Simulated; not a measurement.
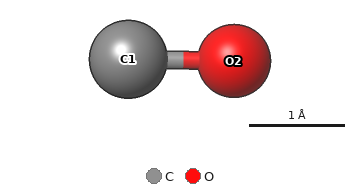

*The structure as given in the input (ball-and-stick view, seen on its broad side; atoms are numbered from 1 in the order of the input).*

Bond lengths as drawn: C–O 1.12 Å.

**Geometry relaxation of CO**

CO, computed with RKS PBE0-D4/def2-TZVP.

Figures and captions count atoms from 1; the log counts them from 0 in places.

What the program printed
```
Functional definition: PBE0
  name "PBE0"
  cite "Adamo & Barone, J. Chem. Phys. 110, 6158 (1999) doi:10.1063/1.478522"
  cite "Perdew, Burke & Ernzerhof, Phys. Rev. Lett. 77, 3865 (1996) doi:10.1103/PhysRevLett.77.3865"
  parent pbe
  parameter a = 0.25
  parameter kappa = 0.804
  parameter beta = 0.06672455060314922
  exchange = (1 - a)*pbe_x(kappa = kappa, mu = beta*pi^2/3) + a*exact_x
  correlation = pbe_c(beta = beta)
331 factors; their error is unknown
mean field evaluation 1: about -3079.5648 eV, gradient 3.3e1 eV
mean field evaluation 2: about -3075.8259 eV, gradient 5.7e1 eV
mean field evaluation 4: about -3081.1592 eV, gradient 6.3e-1 eV
mean field evaluation 8: about -3081.1718 eV, gradient 1.5e-1 eV
mean field -3081.17184138 eV, -113.2309766773 hartree, gradient 2.2e-5 eV, S^2 0.000000; 0 other end points of the search recorded, 0 dependent functions left out
the calculation of the forces begins
reference -3081.17185732 eV, -113.2309772633 hartree; 7, 7 occupied and 55, 55 virtual orbitals, 331 factors
relax step   1: F+E_penalty+E_count = -3081.18044100 eV  Δ(F+E_penalty+E_count) = +0.000e0 eV  max|allowed force component| = 2.370e-2 eV/Å  Δτ_max = 0.0000 Å  (23 SCF iters, accepted)
these checks for a lower state are left out or cut short: starts, cluster_reference, orbital_swaps, neighbouring_geometries, increment
331 factors; their error is unknown
mean field evaluation 16: about -3081.1600 eV, gradient 1.6e-1 eV
mean field -3081.17184466 eV, -113.2309767981 hartree, gradient 1.9e-5 eV, S^2 0.000000; 0 other end points of the search recorded, 0 dependent functions left out
the calculation of the forces begins
reference -3081.17186061 eV, -113.2309773841 hartree; 7, 7 occupied and 55, 55 virtual orbitals, 331 factors
relax step   2: F+E_penalty+E_count = -3081.18044427 eV  Δ(F+E_penalty+E_count) = -3.270e-6 eV  max|allowed force component| = 4.288e-4 eV/Å  Δτ_max = 0.0001 Å  (28 SCF iters, accepted)
331 factors; their error is unknown
mean field evaluation 32: about -3075.8170 eV, gradient 5.7e1 eV
mean field -3081.17184466 eV, -113.2309767981 hartree, gradient 1.9e-5 eV, S^2 0.000000; 1 other end points of the search recorded, 0 dependent functions left out
the calculation of the forces begins
reference -3081.17186061 eV, -113.2309773841 hartree; 7, 7 occupied and 55, 55 virtual orbitals, 331 factors
Total energy: -3081.18046022 eV, -113.2312934138 hartree
Atom 0 at     0.151116    -0.064708    -2.436320 Å, force    -0.000290     0.000060    -0.000429 eV/Å
Atom 1 at    -0.473304     0.064215    -3.361243 Å, force     0.000290    -0.000060     0.000429 eV/Å
Dipole moment:    -0.014781     0.003052    -0.021895 e Å
```

Trajectory as extended XYZ (Å, eV, eV/Å), 2 frames, from step=1 to step=2
```
2
Properties=species:S:1:pos:R:3:forces:R:3 step=1 energy=-3081.18044
C     0.1511   -0.0647   -2.4364    0.0160  -0.0033   0.0237
O    -0.4732    0.0642   -3.3611   -0.0160   0.0033  -0.0237
2
Properties=species:S:1:pos:R:3:forces:R:3 step=2 energy=-3081.18044
C     0.1511   -0.0647   -2.4363   -0.0003   0.0001  -0.0004
O    -0.4733    0.0642   -3.3612    0.0003  -0.0001   0.0004
```

The run was set up as follows.

Input file
```yaml
crystal:
  periodic: [false, false, false]
  atoms:
    - {symbol: C, position_ang: [0.151052, -0.064695, -2.436415]}
    - {symbol: O, position_ang: [-0.473240, 0.064202, -3.361148]}
basis:
  gaussian: {orbitals: def2-TZVP}
hamiltonian: {xc: pbe0, dispersion: d4}
relax: {f_tol: 0.005, max_steps: 200}
```

Command:
```bash
dft run in.yaml --threads 4 --pin off --events-out ev --progress --plain --max-ram 9574MiB
```

Key numbers

- outcome: converged
- total energy: −3081.1805 eV
- mean-field energy: −3081.1719 eV
- dispersion energy: −0.0086 eV
- SCF solution under orbital rotations: stable
- largest force (length of the vector) at the end: 0.001 eV/Å
- dipole moment: 0.13 D
- hardware: 4 threads of Intel Xeon, 31 GiB of memory available, shared host
- wall time: 0.65 s (CPU time 1.7 s)
- peak memory: 0.45 GiB
